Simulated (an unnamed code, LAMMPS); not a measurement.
# Ionic liquid MMIM+ dicyanamide with Li salt at 350 K (69 atoms): cost and accuracy of settings

Aim: see how far forces, energy, pressure and gap of ionic liquid MMIM+ dicyanamide with Li salt at 350 K (69 atoms) move when the settings change, and what each change costs. A setting counts as converged where the r.m.s. difference of forces stays under 1 % of the r.m.s. force.

Calculated with the unnamed code; Kohn-Sham DFT, PBE+D4, PAW (set soft_2), plane waves.

## Step 1: The starting structure

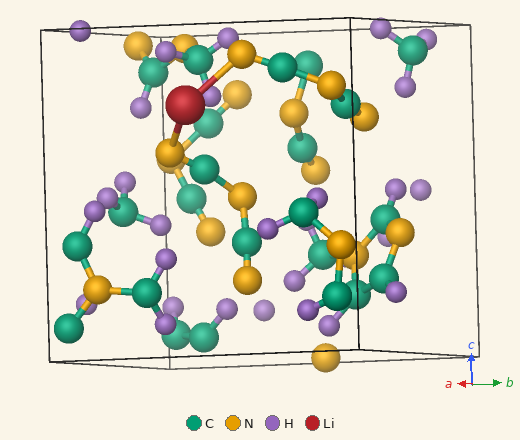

The starting structure, seen from a free direction (carbon teal, nitrogen orange, hydrogen purple, lithium red). Bonds to atoms that aren't drawn are left out. Some periodic images of atoms are drawn too.

The cell holds 69 atoms: 23 C, 18 N, 27 H and 1 Li. Cell: a = 9.214 Å, b = 9.214 Å, c = 9.214 Å, α = 90.0°, β = 90.0°, γ = 90.0°. 3 MMIM+, 4 dicyanamide, 1 Li+ placed at random, at 1.19 g/cm³; overlaps pushed apart, then 10 ps at 700 K with Joung-Cheatham ions (J. Phys. Chem. B 112, 9020 (2008)); MMFF94 bonds, angles, torsions, charges and radii (Halgren, J. Comput. Chem. 17, 490 (1996)) in harmonic and 12-6 forms; charges of ions scaled by 0.8. Snapshot after 30 ps at 350 K and fixed volume.

Structure file:

```xyz
69
Lattice="9.2143 0.0000 0.0000 0.0000 9.2143 0.0000 0.0000 0.0000 9.2143" Properties=species:S:1:pos:R:3 pbc="T T T"
C     5.6231    3.2720    8.3436
N     4.5026    2.4357    8.7168
C     3.7660    2.4969    0.7081
C     3.0051    1.3860    0.8387
N     3.3237    0.6065    8.8802
C     2.7068    8.5294    8.4746
C     4.1309    1.3466    8.0957
H     5.5226    4.1358    8.9166
H     6.5725    2.6817    8.5709
H     5.5763    3.5883    7.3231
H     3.9607    3.2845    1.4634
H     2.3651    1.0633    1.6258
H     3.1674    7.7721    9.1041
H     1.6267    8.5224    8.8009
H     2.7368    8.2885    7.4666
H     4.5035    1.0933    7.1169
C     3.2778    5.9143    2.8867
N     4.0469    7.1479    2.8100
C     4.8044    7.4564    1.6899
C     5.5467    8.5881    2.0792
N     5.1012    8.9354    3.3490
C     5.4451    0.8507    4.2148
C     4.1133    8.1263    3.7670
H     2.1719    6.1781    2.8493
H     3.6651    5.1975    2.1778
H     3.3887    5.5075    3.8615
H     4.8959    6.6701    0.8530
H     6.3275    0.0287    1.6626
H     6.4652    0.7886    4.5812
H     5.1594    1.8409    3.8161
H     4.7622    0.6631    5.0608
H     3.4704    8.2070    4.6167
C     8.8408    2.8029    1.8208
N     8.8385    1.3452    1.9627
C     8.9084    0.4810    0.9183
C     8.8965    8.4823    1.5247
N     8.9958    8.6791    2.9388
C     8.9384    7.5675    3.8806
C     8.8918    0.7951    3.1876
H     0.6131    3.0905    1.5035
H     8.1508    3.0669    0.9562
H     8.6127    3.3136    2.7478
H     8.6921    0.9774    9.1675
H     8.6897    7.5227    1.1741
H     9.1830    6.5867    3.4519
H     0.4359    7.7724    4.6775
H     7.9190    7.5851    4.2935
H     8.7994    1.2999    4.1442
N     2.1501    5.4806    0.0667
C     2.4578    5.3026    8.1798
N     3.0418    5.0743    6.8538
C     1.8703    4.8449    5.9254
N     0.8687    4.8328    5.3252
N     6.7533    4.9986    2.1351
C     6.3138    4.8388    3.2074
N     5.7865    4.5363    4.4963
C     6.7912    3.8210    5.2562
N     7.5739    3.1116    5.7229
N     4.9191    7.8905    6.6040
C     6.0489    7.7869    6.9470
N     7.3998    7.8975    7.4292
C     7.8105    6.6203    7.9643
N     8.1131    5.5363    8.3618
N     0.7474    2.5138    7.5118
C     1.2765    1.8373    6.7284
N     1.9299    0.9568    5.7507
C     2.2911    1.6715    4.6211
N     2.5423    2.3117    3.6739
Li    8.9192    4.1290    6.9847
```

What the set-up can't give: The network of contacts between molecules at the start is that of the classical potential that made the cell, and needn't be the one that DFT or experiment would give. The density was typed from a rule of thumb and may lie off the real one at this temperature. Sampling is at Γ alone, for a cell whose shortest periodic width is 9 Å.

## Step 2: Making the structure

A classical potential supplies the starting structure, since it reaches far longer times than DFT.

This step: classical MD, Joung-Cheatham ions (J. Phys. Chem. B 112, 9020 (2008)); MMFF94 bonds, angles, torsions, charges and radii (Halgren, J. Comput. Chem. 17, 490 (1996)) in harmonic and 12-6 forms; charges of ions scaled by 0.8 (LAMMPS 22 Jul 2025 - Update 4).

in.lmp

```
# ionic liquid MMIM+ dicyanamide with Li salt
units real
atom_style full
boundary p p p
bond_style harmonic
angle_style harmonic
dihedral_style opls
improper_style harmonic
special_bonds lj 0 0 0.5 coul 0 0 0.75
read_data data.lmp
neigh_modify delay 0 every 1 check yes one 4000
comm_modify cutoff 12.0
timestep 0.5
thermo_style custom step time temp pe press density
thermo_modify norm yes
# push overlapping molecules apart
pair_style soft 2.6
pair_coeff * * 0.0
variable a equal ramp(1,60)
fix ad all adapt 1 pair soft a * * v_a
velocity all create 700 380016 mom yes dist gaussian
fix lim all nve/limit 0.03
fix lan all langevin 700 700 50 380017 zero yes
thermo 1000
run 3000 post no
unfix ad
pair_style lj/cut/coul/long 8.3
pair_modify mix arithmetic tail yes
pair_coeff 1 1 0.0678 3.3680   # C
pair_coeff 2 2 0.0721 3.1460   # N
pair_coeff 3 3 0.0678 3.5860   # C
pair_coeff 4 4 0.0678 3.3270   # C
pair_coeff 5 5 0.0216 2.5400   # H
pair_coeff 6 6 0.0721 3.3270   # N
# [... 21 lines left out ...]
compute msd all msd com yes
thermo 7500
fix md all nvt temp 350 350 100
run 30000 post no
print "== T350: mean square displacement over the hold $(c_msd[4]:%.2f) A^2"
unfix md
uncompute msd
write_dump all custom T350.dump id type xs ys zs modify sort id
```

Run with:

```sh
> lmp -in in.lmp -log none -nocite
```

Numbers of over 12 decimals in the logs are rounded to 6 here.

Log:

```text
LAMMPS (22 Jul 2025 - Update 4)
Reading data file ...
  orthogonal box = (0 0 0) to (9.21435 9.21435 9.21435)
  69 atoms
  orthogonal box = (0 0 0) to (9.21435 9.21435 9.21435)
  64 bonds
  93 angles
  60 dihedrals
  15 impropers
WARNING: Bond/angle/dihedral extent > half of periodic box length
   Step          Time           Temp          PotEng         Press         Density
         0   0              700            0.28896402     4304.117       1.1940005
      1000   500            701.46518      1.7045443      22255.373      1.1940005
      2000   1000           619.72697      1.7214362      8484.5089      1.1940005
      3000   1500           571.01648      1.6763384      9755.3824      1.1940005
WARNING: Bond/angle/dihedral extent > half of periodic box length
PPPM initialization ...
  G vector (1/distance) = 0.30344427
  grid = 5 5 5
  estimated relative force accuracy = 5.3267667e-05
WARNING: Bond/angle/dihedral extent > half of periodic box length
   Step          Time           Temp          PotEng         Press         Density
      3000   1500           571.01648      0.35394078     37678.679      1.1940005
[... 17 lines left out ...]
WARNING: Bond/angle/dihedral extent > half of periodic box length
   Step          Time           Temp          PotEng         Press         Density
      2000   1000           568.04512     -2.1491891      7481.2541      1.1940005
[... 5 lines left out ...]
WARNING: Bond/angle/dihedral extent > half of periodic box length
WARNING: Bond/angle/dihedral extent > half of periodic box length
   Step          Time           Temp          PotEng         Press         Density
[... 4 lines left out ...]
WARNING: Bond/angle/dihedral extent > half of periodic box length
WARNING: Bond/angle/dihedral extent > half of periodic box length
   Step          Time           Temp          PotEng         Press         Density
[... 2 lines left out ...]
     30000   29000          355.36941     -2.845347       19353.944      1.1940005
     37500   36500          354.49957     -3.2568143      2632.3099      1.1940005
     45000   44000          384.5607      -3.1942383      16278.276      1.1940005
     47000   46000          355.9633      -3.2061542     -4616.2372      1.1940005
WARNING: Bond/angle/dihedral extent > half of periodic box length
== T350: mean square displacement over the hold 5.38 A^2
```

The input also reads data.lmp (atoms, bonds and types; not printed here).

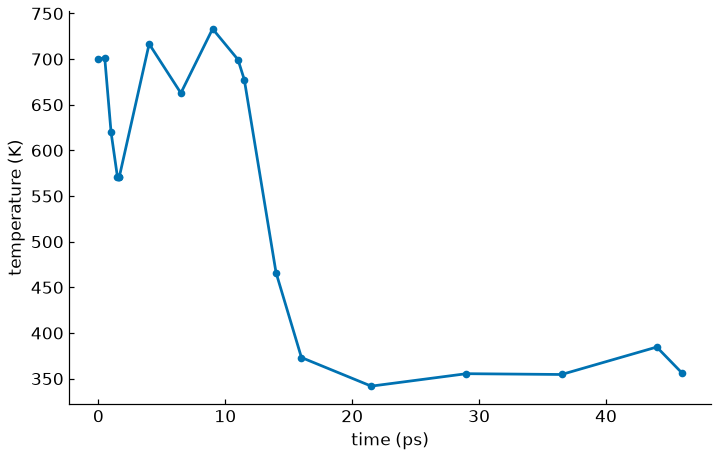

Temperature against time.

## Step 3: Plane-wave single point

The first run fixes the reference, at a cutoff of 420 eV.

input.yaml

```yaml
crystal:
  lattice:
    - [9.21435, 0.0, 0.0]
    - [0.0, 9.21435, 0.0]
    - [0.0, 0.0, 9.21435]
  atoms:
    - { symbol: C, position: [0.61026, 0.3551, 0.9055] }
    - { symbol: "N", position: [0.48865, 0.26434, 0.946] }
    - { symbol: C, position: [0.40871, 0.27098, 0.07685] }
    - { symbol: C, position: [0.32613, 0.15042, 0.09102] }
    [... 59 atom lines left out ...]
    - { symbol: "N", position: [0.08111, 0.27281, 0.81523] }
    - { symbol: C, position: [0.13853, 0.1994, 0.73021] }
    - { symbol: "N", position: [0.20945, 0.10384, 0.6241] }
    - { symbol: C, position: [0.24864, 0.1814, 0.50151] }
    - { symbol: "N", position: [0.27591, 0.25088, 0.39872] }
    - { symbol: Li, position: [0.96797, 0.44811, 0.75802] }
kpoints:
  mp_grid: { grid: [1, 1, 1] }
hamiltonian:
  xc: pbe
  dispersion: d4
scf:
  occupations: { method: fixed }
output:
  forces: true
  stress: true
  populations: intrinsic
  dos:
    method: { smearing: { sigma: 0.08 } }
    de: 0.1
    projected: { site_lists: { C: [C], H: [H], Li: [Li], "N": ["N"] } }
  eigenvalues: true
  write_density: true
  write_potential: true
  volumetric_format: npy
  elf: true
```

Run with:

```sh
> dft run input.yaml --threads 4 --pin off --max-ram 8192MiB --backend cpu --events-out ev --progress --plain --runs-dir out
```

Log:

```text
Engine: dft, aarch64-unknown-linux-gnu
Pseudopotentials: kind: paw
Pseudopotential: C, paw, valence charge 4, recommended cutoff 420 eV (normal), C.paw
Pseudopotential: N, paw, valence charge 5, recommended cutoff 420 eV (normal), N.paw
Pseudopotential: H, paw, valence charge 1, recommended cutoff 420 eV (normal), H.paw
Pseudopotential: Li, paw, valence charge 3, recommended cutoff 420 eV (normal), Li.paw
[... 5 lines on functional and potentials left out ...]
Crystal: 69 atoms, lattice volume = 782.337 Å³
Basis set: ecut = 420 eV, 15419 PW (Γ), exchange–correlation on 128×128×128 points (8 copies of the dense FFT grid, shifted against one another)
Bands: 175, of which v1, the nominal top of the filled ones, is band 106 counted from 1 (105 counted from 0)
Symmetry: 1 space group operations
Space group: P1 (ITA 1), of the structure as read, at distance tolerance 9.2e-5 Å
k-points: 1
[... 9 lines on functional and potentials left out ...]
Initial density: superposition of atomic densities (neutral atoms: chi_scale 0, normalization atom), corrected by the library's trained network
Initial wavefunctions: pseudopotential atomic-orbital guess
Functional: x = pbe(κ = 0.804, μ = 0.219515), c = pbe(β = 0.066725)
SCF iter   1: F=—  HF=-13312.487112 eV  |F-HF|=—  |Δ(HF+E_count)|=         —  Δρ=6.25e-3  dr2=4.31e-1  ethr=1.77e-3  ⟨swp⟩=5.0  Hψ=619  notcnv=0  defer=67
preconditioner: auto → Resta (q_TF=auto, 2.195 Å⁻¹)  ε∞=2.7  [insulator: Δε(μ)=3.200 eV  Ē_g=14.608 eV  n_scr=146 (ndim 8)  ℏωp=19.0 eV  f_vac=0.170  ε∞_Penn≈2.7]
SCF iter   2: F=—  HF=-13312.436293 eV  |F-HF|=—  |Δ(HF+E_count)|=   5.08e-2  Δρ=3.38e-3  dr2=1.01e-1  ethr=2.03e-4  ⟨swp⟩=2.0  Hψ=229  notcnv=0  defer=67
SCF iter   3: F=—  HF=-13312.430618 eV  |F-HF|=—  |Δ(HF+E_count)|=   5.68e-3  Δρ=1.74e-3  dr2=3.99e-2  ethr=4.75e-5  ⟨swp⟩=2.0  Hψ=210  notcnv=0  defer=67
SCF iter   4: F=—  HF=-13312.426533 eV  |F-HF|=—  |Δ(HF+E_count)|=   4.08e-3  Δρ=7.89e-4  dr2=7.09e-3  ethr=1.88e-5  ⟨swp⟩=2.0  Hψ=207  notcnv=0  defer=67
SCF iter   5: F=—  HF=-13312.425660 eV  |F-HF|=—  |Δ(HF+E_count)|=   8.74e-4  Δρ=3.63e-4  dr2=1.23e-3  ethr=3.34e-6  ⟨swp⟩=2.0  Hψ=301  notcnv=0  defer=67
SCF iter   6: F=—  HF=-13312.425638 eV  |F-HF|=—  |Δ(HF+E_count)|=   2.13e-5  Δρ=1.52e-4  dr2=2.04e-4  ethr=5.80e-7  ⟨swp⟩=2.0  Hψ=210  notcnv=0  defer=66
SCF iter   7: F=—  HF=-13312.425662 eV  |F-HF|=—  |Δ(HF+E_count)|=   2.34e-5  Δρ=6.85e-5  dr2=3.92e-5  ethr=9.64e-8  ⟨swp⟩=2.0  Hψ=210  notcnv=0  defer=63
SCF iter   8: F=—  HF=-13312.426671 eV  |F-HF|=—  |Δ(HF+E_count)|=   1.01e-3  Δρ=2.19e-5  dr2=3.31e-6  ethr=1.85e-8  ⟨swp⟩=2.0  Hψ=210  notcnv=0  defer=62
SCF iter   9: F=—  HF=-13312.426673 eV  |F-HF|=—  |Δ(HF+E_count)|=   2.71e-6  Δρ=9.80e-6  dr2=8.52e-7  ethr=1.56e-9  ⟨swp⟩=2.0  Hψ=210  notcnv=0  defer=62
SCF iter  10: F=—  HF=-13312.426673 eV  |F-HF|=—  |Δ(HF+E_count)|=   2.01e-7  Δρ=5.06e-6  dr2=2.47e-7  ethr=4.02e-10  ⟨swp⟩=2.0  Hψ=212  notcnv=0  defer=62
SCF iter  11: F=-13312.426673 eV  HF=-13312.426673 eV  |F-HF|=5.09e-9  |Δ(HF+E_count)|=   2.01e-8  Δρ=1.54e-6  dr2=2.10e-8  ethr=4.72e-11  ⟨swp⟩=21.0  Hψ=1645  notcnv=0
SCF 1 converged in 11 iterations: F = -13312.426673 eV  dr2 = 2.10e-8
  greatest PAW one-centre occupation: 1.000 electrons in one spin orbital (limit 2), on the Li atom at site 68 (counted from 0), in its partial waves of l = 0
SCF converged after 11 iterations
Free energy (F): -13312.426673 eV
Harris-Foulkes:  -13312.426673 eV  (|F-HF|=5.09e-9)
Internal energy: -13312.426673 eV  (E = F + TS)
E sigma→0 (E₀):  -13312.426673 eV
Fermi energy:    0.788733 eV
--- Per-component energies (eV) ---
  E_band       = -1662.177180
  E_kinetic    = 4766.639154
  E_local      = -13618.243102  (includes V_loc(G=0)·N_el)
  E_nonlocal   = 1477.781314
  E_hartree    = 4627.865561
  E_xc         = -2399.039654
  E_vxc        = -3012.036292  (∫ρ·V_xc dr)
  E_paw        = -4612.017457  (= ΣΔE_a)
  E_vpaw       = -532.016372  (= ΣTr[D̂ρ^β])
  E_aug_tail   = -0.034692  (compensation charges beyond the density's cutoff)
  E_ewald      = -3550.974004
  E_disp       = -4.403793  (pairwise vdW)
  E_smearing   = -0.000000  (= −TS)
  E_closure    = 0.000000  (closes the sum)
  Σ components = -13312.426673   (vs F -13312.426673, Δ=0.00e0)
--- Forces (eV/Å), atoms counted from 1 ---
  atom   1  C      0.75865369    -1.71966275     0.24284317
  atom   2  N     -1.20256298     0.57478788     1.64150890
  atom   3  C      1.24131398     1.18522199     0.63921608
  atom   4  C      1.39097927    -0.95774177    -2.43100177
  atom   5  N     -1.23647792     0.62947024    -0.41533233
  atom   6  C     -1.44770557     0.80889052     3.41913460
  atom   7  C     -0.11381692    -1.53588277    -0.11298781
  atom   8  H      0.39586298     1.59389191     1.25344830
  atom   9  H     -0.90652217     0.98638962    -0.35066936
  atom  10  H     -0.12049436    -0.14935356    -0.80679721
  atom  11  H     -0.26222616    -0.54377494    -0.72476078
  atom  12  H     -0.27970263    -0.22938342     0.35354770
  atom  13  H      0.14678142    -0.29935201    -0.25062943
  atom  14  H      0.89365202     0.25511953    -0.30498777
[...]
atom  68  N      0.37187137    -0.05558933    -0.78299228
  atom  69  Li    -0.18641060     0.03338365     0.04252001
  max |Σ_I F_I| component: 3.29e-5 eV/Å
--- Stress (GPa, compression-positive) ---
       -3.186008       1.073114      -0.146578
        1.073115      -1.428810      -0.132338
       -0.146579      -0.132336      -4.520627
  P = ⅓ Tr σ = -3.0451 GPa (-30.451 kbar)
--- Band table (eV) ---
  k-point 0: bands = ["-43.3022", "-21.7873", "-21.4727", "-21.2501", [... 159 levels ...], "9.6524", "9.7662", "9.8181", "9.8440", "9.9903", "9.9980", "10.0820", "10.1837", "10.2989", "10.3958", "10.4533", "10.5214"]
--- intrinsic populations: 69 sites ---
  site symbol       q [e]
     0      C      4.4093
     1      N      4.9950
     2      C      4.0903
[...]
68     Li      2.2741
  spilling = 0.000000 (of n_electrons = 212.000000)
```

The job ended after 5.7 s (4 threads of Arm Neoverse V2, shared host; peak memory 0.77 GiB; 20 s of CPU time).

Numbers from this run:

```
free energy                                      : -13312.4267 eV
free energy per atom                             : -192.9337 eV/atom
SCF cycles                                       : 11
pressure                                         : -3.045 GPa
r.m.s. force component                           : 1.436 eV/Å
longest force                                    : 7.358 eV/Å
Fermi energy                                     : 0.7887 eV
gap (highest filled to lowest empty level) : 2.603 eV
```

The r.m.s. force component of 1.4 eV/Å and the pressure of -3.0 GPa set the scale for the differences below.

[end of part 1 of 4]

[Logs are printed without paths, hosts, clocks, repeated set-up lines and the standing remarks that a program may print on its own settings, such as how far it seeks lower states.]

[Hosts, paths, dates, database ids (printed as entryN), source tags and the programs' standing remarks are cut or masked in the printed files.]

[The MMFF94 radii named for the starting cell were scaled by 0.96; in molecules described by MMFF94, hydrogen bound to N, O or S took a small fixed 12-6 site in their place.]
